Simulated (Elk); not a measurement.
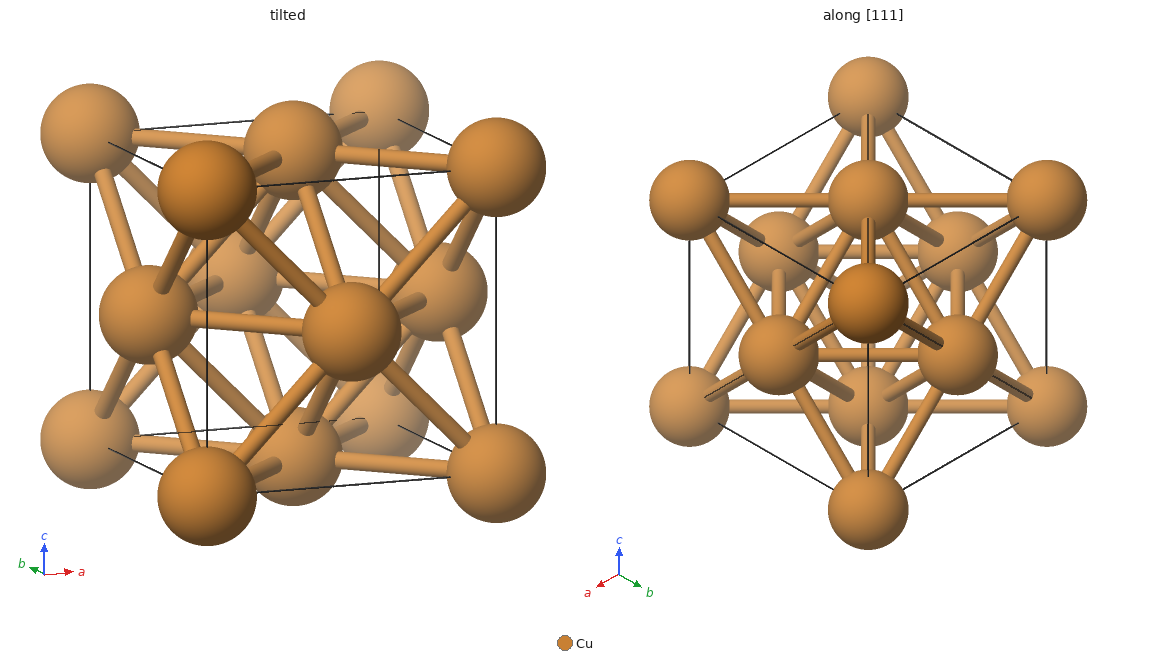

Ball-and-stick model, viewed slightly off an axis and along [111]. Thin lines show the conventional unit cell, with boundary atoms drawn in all their periodic places. Cell: a = 3.529 Å, b = 3.529 Å, c = 3.529 Å, α = 90.00°, β = 90.00°, γ = 90.00°.

- The element is copper.
- Symmetry: Fm-3m (No. 225), face-centred cubic lattice.
- Among the common structure types it is face-centred cubic (Cu type).
- The cell holds four atoms.
- Each Cu atom is coordinated by twelve Cu in a cuboctahedral arrangement at about 2.5 Å.
- The bonds build a three-dimensional framework.

The cell started as a structure listed in the Materials Project. The cell was then strained or its atoms displaced on purpose. An electronic-structure calculation with Elk was run on it.

Timing: the Elk run behind this took 20 s on one thread (processor not recorded). Command: `OMP_NUM_THREADS=1 elk`.
